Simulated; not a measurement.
# Free energy of GaSb against volume

GaSb (space group F4̄3m, No. 216). Phonons at six volumes (PBE) give the vibrational free energy that is added to the static energy. Triangles mark the minima; the curves are shifted so that they don't overlap.

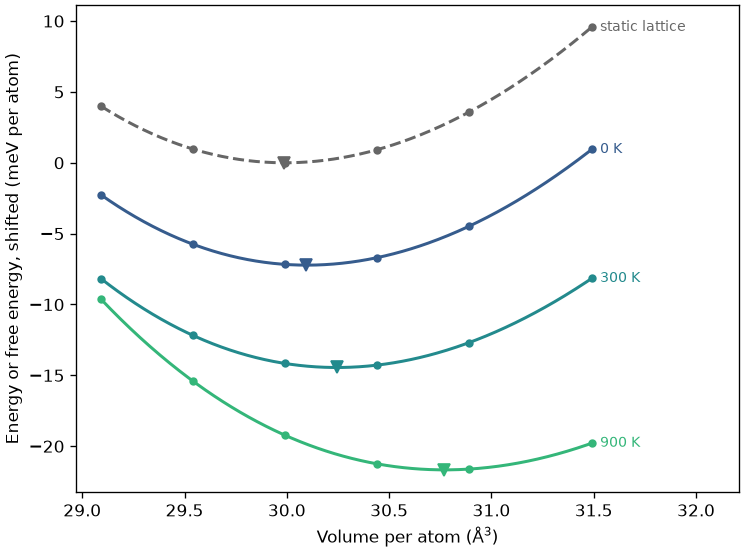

Zero-point vibrations alone move the best volume from 29.99 to 30.10 Å³ per atom, by 0.36 %. At 900 K the minimum lies at 30.77 Å³, 2.2 % above that at 0 K. Where phonons soften on expansion, a larger volume gains entropy, and with temperature that outweighs the elastic cost.

Unless a measurement is named, the values are calculated.

Run time: 5.3 min on 4 threads of Arm Neoverse V2, shared host (DFPT phonons, PBE, GaSb, 2 atoms, k-mesh 12×12×12, cutoff 420 eV, q-mesh 4×4×4).
